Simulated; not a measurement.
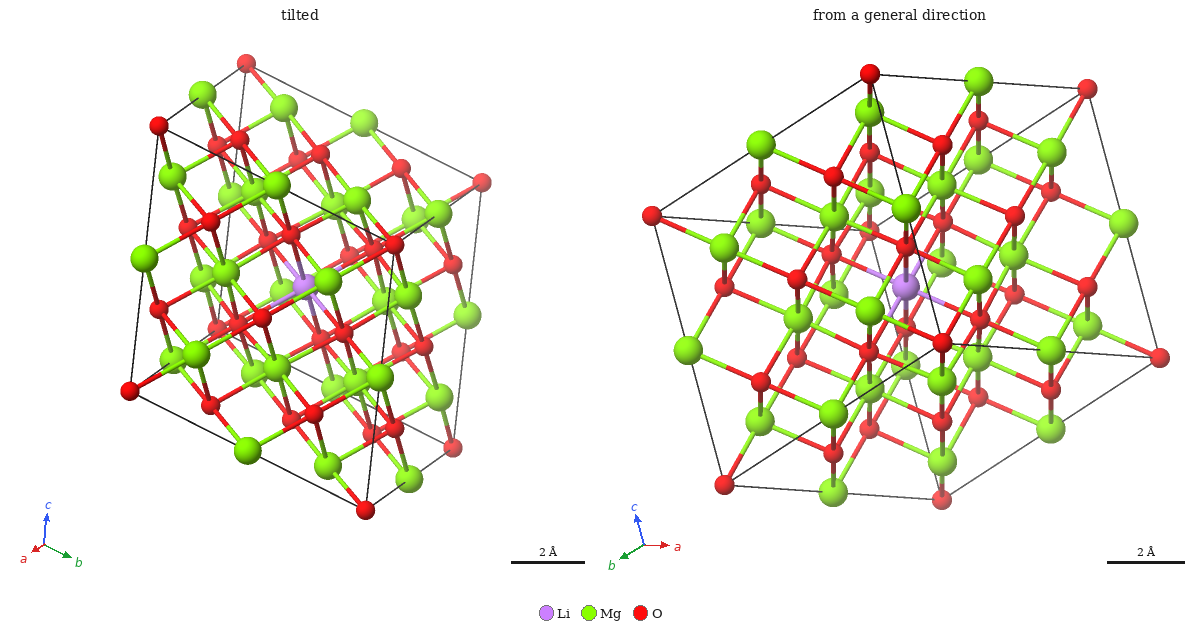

The figure gives a ball-and-stick picture of the atoms, viewed slightly off an axis and from a general direction. The outline marks the supercell. The host is MgO, in a cell of 32 sites, and the cell is neutral.

### Where does the cell differ from the host, and how?

Lithium on a magnesium site (a substitutional impurity). It is bonded to six O in an octahedral arrangement at about 2.2 Å.

Level of theory: DFT PBE, scalar-relativistic, plane waves, PAW. Settings were a cutoff energy of 420 eV, a 4×4×4 k-point grid, Gaussian smearing of 0.01 eV, collinear spins.

### Is the defect magnetic?

Yes, a net moment of 0.1 μB per cell in this solution, though bands are partly filled on the k-mesh, so it needn't be a moment of the defect.

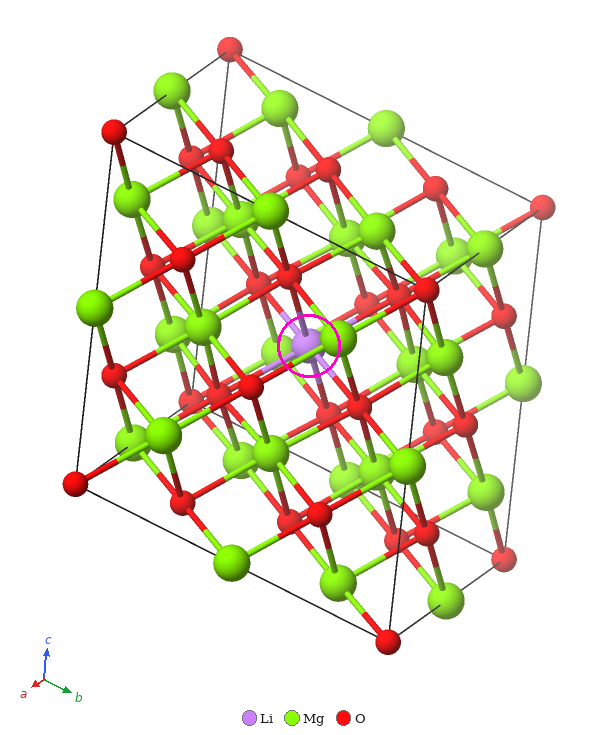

The same cell with a ring at the defect's site.

The atoms were relaxed in the host's cell with the program, DFT PBE, scalar-relativistic, plane waves, PAW.

The PBE relaxation behind this (32 atoms in its input) took 38 min of wall time on 4 threads of AMD EPYC (Zen 3), with a peak memory of 2.8 GiB. The machine was shared, so the time is rough. The program was a development build.
